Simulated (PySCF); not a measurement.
**IF: bond curves at several levels of theory**

One job finds the state of IF, follows it along the bond with each method and fits the curves.

The runs use PySCF 2.14.0; I def2-SVP with ECP28, F def2-SVP, scalar-relativistic core potentials.

### Step 1. Set-up

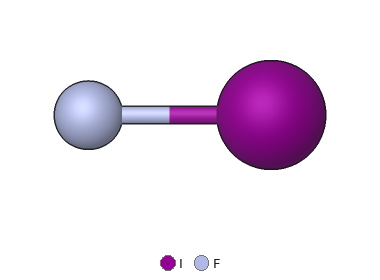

The two atoms at the starting distance (iodine purple, fluorine light blue).

Settings of the job:

```
atoms                         : I, F
charge                        : 0
basis                         : I def2-SVP with ECP28, F def2-SVP
Hamiltonian                   : scalar-relativistic core potentials
basis functions               : 40
electrons treated             : 34
masses in u                   : 126.9045, 18.9984
levels                        : PBE0, PBE, r²SCAN, MN15, PW91, B3LYP, HF, MP2, SCS-MP2, CCSD, CCSD(T)
grid                          : 80 radial by 434 angular points
occupations                   : held fixed by the projection of orbital angular momentum
dissociation limit            : I + F, each in its ground configuration
starting distance in angstrom : 1.925
values of 2S to try           : 0, 2
```

Run with:

```bash
OMP_NUM_THREADS=1 python dia.py task.json out
```

After this run come: The PBE0 curve of the state that the search chose; Higher solutions at PBE0; PBE; r²SCAN (meta-GGA); MN15; PW91 (GGA); B3LYP; RHF (mean field); Correlated methods on the Hartree–Fock reference.

Before running it: what results should come out? Wanted: for each run, Re; ωe; De; μ.

**Answer**, as computed:

Lowest PBE0 solution found, without spin–orbit coupling: ¹Σ⁺ (singlet), closed shell. State 2 has its PBE0 minimum 1.60 eV higher. The other levels ran on the lowest alone.

```tsv
level	Re (Å)	ωe (cm⁻¹)	De (eV)	μ (D)
RHF	1.912	689	0.50	-2.74
RHF-MP2	1.952	623	2.44	n/a
RHF-SCS-MP2	1.956	613	2.34	n/a
RHF-CCSD	1.953	617	2.14	n/a
RHF-CCSD(T)	1.961	598	2.25	n/a
PBE	1.970	591	3.10	-2.09
PW91	1.968	593	3.15	-2.10
r²SCAN	1.953	611	2.68	-2.15
B3LYP	1.957	611	2.66	-2.28
PBE0	1.941	632	2.59	-2.25
MN15	1.936	639	2.63	-2.35
measured	1.909759	610.24	n/a	n/a
```

De is counted to I + F in their ground configurations. A positive dipole means I(−)F(+).

Measured values: Huber and Herzberg, Constants of Diatomic Molecules, 1979.

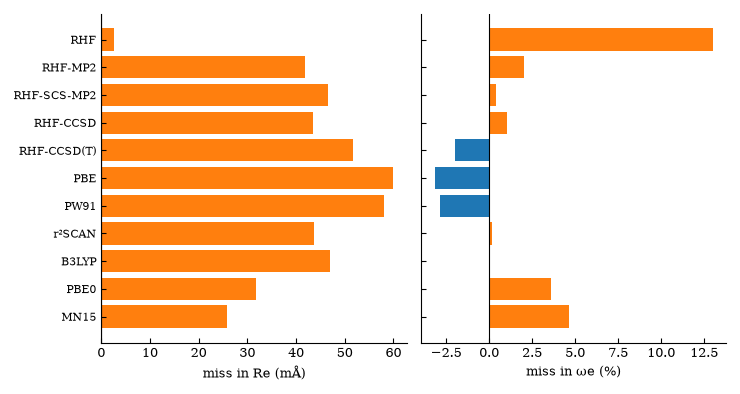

How far each level lies from the measured constants.

Judged by the measured constants: best bond length RHF (+3 mÅ), worst PBE (+60 mÅ); best wavenumber B3LYP (0.0 %), worst RHF (+13.0 %). PBE has the long and soft bond that GGAs tend to give. In a basis this small the correlated methods are far from their limit, so the ranking is that of method and basis together. Among the levels with a De in the table, it runs from 0.50 eV (RHF) to 3.15 eV (PW91).

Correlated steps freeze 5 core orbitals. These are scalar-relativistic numbers at best; spin–orbit coupling would shift them, the dissociation energy most.

**Sources of the measured values.**

From Huber and Herzberg, Constants of Diatomic Molecules, 1979, for the gas: bond length Re 1.90976 Å; harmonic wavenumber ωe 610.24 cm⁻¹.
